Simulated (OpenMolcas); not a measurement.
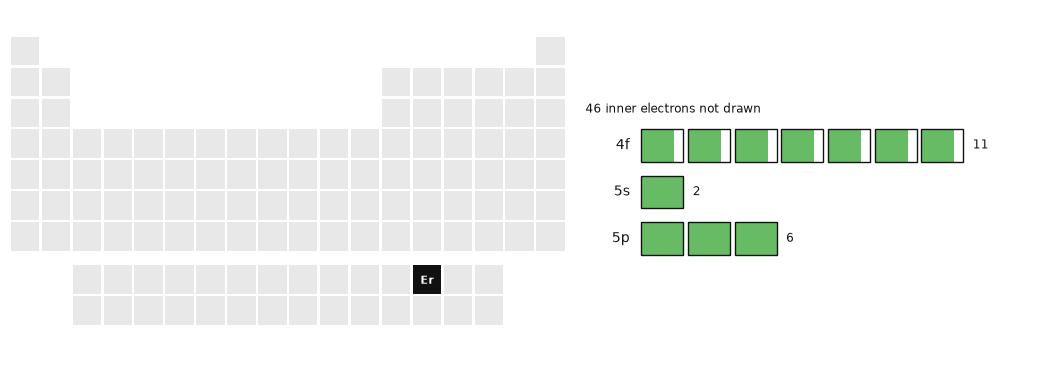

Fig. 1: Left, the place of erbium in the periodic table; right, the outer shells of the leading configuration of the lowest level: a box for each of the 2l + 1 orbitals, shaded by the share of the shell that is filled, with the electron count at the right.

## Er³⁺: multiconfigurational calculation (part 1 of 2)

Er³⁺, among 8 point charges of −1 e at 2.98 Å, hexagonal bipyramid (D6h), axial distortion 0.98, whose field is part of the energies. Computed at this level: state-averaged CASSCF, active space 11 electrons in the shell 4f, basis ANO-RCC-VDZP, DKH2 scalar Hamiltonian, spin-orbit coupling by RASSI with atomic mean-field integrals (OpenMolcas).

**Input file**
```
&GATEWAY
Coord
1

Er 0.0 0.0 0.0
Basis=ANO-RCC-VDZP
Group=XYZ
NoMove
AngMom=0.0 0.0 0.0
AMFI
XField
4 Angstrom 0
2.980000 0.000000 0.000000 -1.000000
1.490000 2.580756 0.000000 -1.000000
1.490000 -2.580756 0.000000 -1.000000
0.000000 0.000000 2.920400 -1.000000
&SEWARD
&RASSCF
FileOrb=start.orb
Symmetry=2
Spin=4
nActEl=11 0 0
Inactive=15 12
Ras2=0 7
CIRoot=35 35 1
SDav=35
CIMx=300
Iter=120 100
PrWF=0.3
OrbListing=Nothing
MaxOrb=0
>>> COPY $Project.JobIph JOB001
&RASSCF
FileOrb=start.orb
Symmetry=2
Spin=2
nActEl=11 0 0
Inactive=15 12
Ras2=0 7
CIRoot=112 112 1
SDav=112
CIMx=300
Iter=120 100
PrWF=0.3
OrbListing=Nothing
MaxOrb=0
CIOnly
>>> COPY $Project.JobIph JOB002
&RASSI
NrOfJobIphs=2 30 72
1 2 3 4 5 6 7 8 9 10 11 12 13 14 15 16 17 18 19 20 21 22 23 24 25 26 27
28 29 30
1 2 3 4 5 6 7 8 9 10 11 12 13 14 15 16 17 18 19 20 21 22 23 24 25 26 27
28 29 30 31 32 33 34 35 36 37 38 39 40 41 42 43 44 45 46 47 48 49 50 51
52 53 54 55 56 57 58 59 60 61 62 63 64 65 66 67 68 69 70 71 72
IphNames
JOB001
JOB002
EJob
SpinOrbit
DIPRint=1.0
SOCoupling=1000.0
Subsets=2
Property=9
'ANGMOM' 1 'ANGMOM' 2 'ANGMOM' 3 'MLTPL  1' 1 'MLTPL  1' 2 'MLTPL  1' 3
'AMFI' 1 'AMFI' 2 'AMFI' 3
SOProperty=3
'ANGMOM' 1 'ANGMOM' 2 'ANGMOM' 3
```

The file start.orb holds starting orbitals from an earlier step. A driver script formed the levels outside the program, from RASSI's spin-orbit matrix and the active-space energies, averaged over the components of each term or state.

Command:
```bash
OMP_NUM_THREADS=1 MOLCAS_MEM=2252 MOLCAS_PROJECT=a pymolcas a.inp > a.log  # once for each step of the input, in one work folder
```

**The program's output (extracts)**
```
--- SEWARD ---
Basis set label: ER.ANO-RCC...7S6P4D2F1G.

      Electronic valence basis set:
      ------------------
      Associated Effective Charge  68.000000 au
      Associated Actual Charge     68.000000 au
      Nuclear Model: Point charge

      Shell  nPrim  nBasis  Cartesian Spherical Contaminant
         s      25       7        X
         p      22       6        X
         d      15       4                 X
         f      11       2                 X
         g       4       1                 X
                  Relativistic Douglas-Kroll-Hess integrals:
                    - DKH order of Hamiltonian: 2
                    - DKH order of Properties : 0
                  Atomic mean-field integrals
--- RASSCF ---
Wave function specifications:
      -----------------------------

      Number of closed shell electrons          54
      Number of electrons in active shells      11
      Max number of holes in RAS1 space          0
      Max nr of electrons in RAS3 space          0
      Number of inactive orbitals               27
      Number of active orbitals                  7
      Number of secondary orbitals              34
      Spin quantum number                      1.5
      State symmetry                             2
Orbital specifications:
      -----------------------

      Symmetry species                           1   2
                                                ag  au
      Frozen orbitals                            0   0
      Inactive orbitals                         15  12
      Active orbitals                            0   7
      RAS1 orbitals                              0   0
      RAS2 orbitals                              0   7
      RAS3 orbitals                              0   0
      Secondary orbitals                        21  13
      Deleted orbitals                           0   0
      Number of basis functions                 36  32
      Number of CSFs                            35
      Number of root(s) required                35
      Iter CI   SX   CI       RASSCF       Energy    max ROT     max BLB   max BLB  Level Ln srch  Step   QN
          iter iter root      energy       change     param      element    value   shift minimum  type update
 Nr of preliminary CI iterations:   1
      Total energies have been shifted. Add               -13000.00 au
        1   1    7    0   -76.99541922    0.00E+00  -6.59E-02   19  32 2  3.68E-01*  0.00   0.00    SX    NO
        2   1    8    0   -77.02818152   -3.28E-02*  7.27E-02   14  27 2 -3.65E-01*  0.00   0.00    SX    NO
        3   1    7    0   -77.00769360    2.05E-02*  7.34E-02   19  32 2  4.09E-01*  0.00   0.00    SX    NO
        4   1    8    0   -77.01411928   -6.43E-03*  7.55E-02   15  28 2 -3.81E-01*  0.00   0.00    SX    NO
        5   1    7    0   -76.99341907    2.07E-02* -4.10E-02   16  29 2  4.31E-01*  0.00   0.49    SX   YES
        6   1    7    0   -77.14706890   -1.54E-01*  2.43E-03   15  28 2 -2.29E-02*  0.00   0.94    QN   YES
        7   1    6    0   -77.14760870   -5.40E-04*  5.29E-04   17  30 2  5.25E-03*  0.00   0.85    QN   YES
        8   1    5    0   -77.14763006   -2.14E-05*  3.12E-05   12  25 2  1.58E-04*  0.00   1.02    QN   YES
        9   1    4    0   -77.14763012   -5.93E-08* -3.77E-06   12  25 2  2.18E-05   0.00   1.10    QN   YES
       10   1    3    0   -77.14763012   -6.26E-10   4.03E-07   15  16 1 -7.42E-07   0.00   1.01    QN   YES
      Convergence after 10 iterations
       11   1    3    0   -77.14763012   -1.27E-11   4.03E-07   15  16 1 -7.34E-08   0.00   1.01    QN   YES
      Natural orbitals and occupation numbers for root  1
      sym 2:   1.530617   1.469383   2.000000   1.000921   1.999079   1.530277   1.469723
      Natural orbitals and occupation numbers for root  2
      sym 2:   1.530617   1.530277   1.999079   1.000921   2.000000   1.469383   1.469723
      Natural orbitals and occupation numbers for root  3
      sym 2:   1.499801   1.499801   1.500428   1.999007   1.500428   1.517420   1.483116
::    RASSCF root number  1 Total energy: -13077.23063352
::    RASSCF root number  2 Total energy: -13077.23063352
::    RASSCF root number  3 Total energy: -13077.23060956
::    RASSCF root number  4 Total energy: -13077.23060877
::    RASSCF root number  5 Total energy: -13077.23050509
::    RASSCF root number  6 Total energy: -13077.23050509
::    RASSCF root number  7 Total energy: -13077.23036042
::    RASSCF root number  8 Total energy: -13077.23027400
::    RASSCF root number  9 Total energy: -13077.23014360
::    RASSCF root number 10 Total energy: -13077.23014360
::    RASSCF root number 11 Total energy: -13077.23003129
::    RASSCF root number 12 Total energy: -13077.23003129
::    RASSCF root number 13 Total energy: -13077.22999139
::    RASSCF root number 14 Total energy: -13077.14788588
::    RASSCF root number 15 Total energy: -13077.14788588
::    RASSCF root number 16 Total energy: -13077.14784627
::    RASSCF root number 17 Total energy: -13077.14780847
::    RASSCF root number 18 Total energy: -13077.14780847
::    RASSCF root number 19 Total energy: -13077.14763775
::    RASSCF root number 20 Total energy: -13077.14716359
::    RASSCF root number 21 Total energy: -13077.14711507
::    RASSCF root number 22 Total energy: -13077.10058568
::    RASSCF root number 23 Total energy: -13077.10051827
::    RASSCF root number 24 Total energy: -13077.10051827
::    RASSCF root number 25 Total energy: -13077.10047068
::    RASSCF root number 26 Total energy: -13077.10047068
::    RASSCF root number 27 Total energy: -13077.10021763
::    RASSCF root number 28 Total energy: -13077.10021763
::    RASSCF root number 29 Total energy: -13077.10012900
::    RASSCF root number 30 Total energy: -13077.10007828
--- RASSCF ---
Wave function specifications:
      -----------------------------

      Number of closed shell electrons          54
      Number of electrons in active shells      11
      Max number of holes in RAS1 space          0
      Max nr of electrons in RAS3 space          0
      Number of inactive orbitals               27
      Number of active orbitals                  7
      Number of secondary orbitals              34
      Spin quantum number                      0.5
      State symmetry                             2
Orbital specifications:
      -----------------------

      Symmetry species                           1   2
                                                ag  au
      Frozen orbitals                            0   0
      Inactive orbitals                         15  12
      Active orbitals                            0   7
      RAS1 orbitals                              0   0
      RAS2 orbitals                              0   7
      RAS3 orbitals                              0   0
      Secondary orbitals                        21  13
      Deleted orbitals                           0   0
      Number of basis functions                 36  32
      Number of CSFs                           112
      Number of root(s) required               112
      Iter CI   SX   CI       RASSCF       Energy    max ROT     max BLB   max BLB  Level Ln srch  Step   QN
          iter iter root      energy       change     param      element    value   shift minimum  type update
 Nr of preliminary CI iterations:   1
        1   1    0    0-13077.02272559    0.00E+00   0.00E+00   14  27 2 -1.17E-02*  0.00   0.00    SX    NO
      Natural orbitals and occupation numbers for root  1
      sym 2:   1.554923   1.550485   1.613487   1.552425   1.613487   1.550485   1.564707
      Natural orbitals and occupation numbers for root  2
      sym 2:   1.537465   1.563328   1.590425   1.612809   1.591996   1.553422   1.550555
      Natural orbitals and occupation numbers for root  3
      sym 2:   1.537881   1.562701   1.592018   1.613020   1.550531   1.553448   1.590400
::    RASSCF root number  1 Total energy: -13077.14917863
::    RASSCF root number  2 Total energy: -13077.14916452
::    RASSCF root number  3 Total energy: -13077.14916452
::    RASSCF root number  4 Total energy: -13077.14912563
::    RASSCF root number  5 Total energy: -13077.14912563
::    RASSCF root number  6 Total energy: -13077.14907558
::    RASSCF root number  7 Total energy: -13077.14906619
::    RASSCF root number  8 Total energy: -13077.14901385
::    RASSCF root number  9 Total energy: -13077.14901385
::    RASSCF root number 10 Total energy: -13077.14896946
::    RASSCF root number 11 Total energy: -13077.14896946
::    RASSCF root number 12 Total energy: -13077.12246739
::    RASSCF root number 13 Total energy: -13077.12239632
::    RASSCF root number 14 Total energy: -13077.12239632
::    RASSCF root number 15 Total energy: -13077.12220510
::    RASSCF root number 16 Total energy: -13077.12220510
::    RASSCF root number 17 Total energy: -13077.12194621
::    RASSCF root number 18 Total energy: -13077.12194565
::    RASSCF root number 19 Total energy: -13077.12170381
::    RASSCF root number 20 Total energy: -13077.12170381
::    RASSCF root number 21 Total energy: -13077.10860421
::    RASSCF root number 22 Total energy: -13077.10860421
::    RASSCF root number 23 Total energy: -13077.10838122
::    RASSCF root number 24 Total energy: -13077.10838115
::    RASSCF root number 25 Total energy: -13077.10805351
::    RASSCF root number 26 Total energy: -13077.10805351
::    RASSCF root number 27 Total energy: -13077.10769225
::    RASSCF root number 28 Total energy: -13077.10769225
::    RASSCF root number 29 Total energy: -13077.10735729
::    RASSCF root number 30 Total energy: -13077.10735530
```

(Continued in part 2.) Outcome of the run: converged.

The OpenMolcas run behind this took 23 s on one thread of Arm Neoverse V2. The host was shared with other jobs, which can slow a run.
